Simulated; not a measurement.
# Structure of Li₅In₄

Li₅In₄ (space group P3̄m1, No. 164), with a = 4.761 Å and c = 8.847 Å. Cell and atoms were relaxed with r²SCAN.

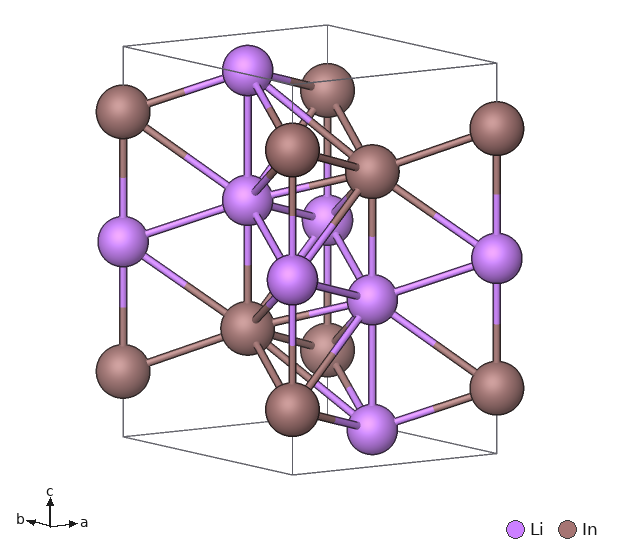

The frame is the conventional cell.

Of the 5 Li atoms in the cell, 2 have seven In and four Li neighbours, eight at 2.86–2.95 Å and three at 3.33 Å. 1 has eight In and six Li neighbours, eight at 2.94–2.95 Å and six at 3.31 Å. The other 2 have ten In and four Li neighbours, eight at 2.87–3.00 Å and six at 3.34–3.50 Å. Of the 4 In atoms in the cell, 2 have four In and four Li neighbours, 2.94–2.97 Å away, at the corners of a cube. The other 2 have five Li and three In neighbours, 2.86–3.00 Å away, at the corners of a cube.

With 1 formula unit in a cell of 173.7 Å³ the density is 4.72 g/cm³. The structure is taken as given: this run doesn't tell whether it is the form that the compound takes at room conditions.

Cost of the run (cell relaxation, r2SCAN, Li5In4, 9 atoms, k-mesh 9×9×5, cutoff 500 eV): 4.4 min of wall time on 1 thread of AMD EPYC 7R43 (Zen 3), shared host.
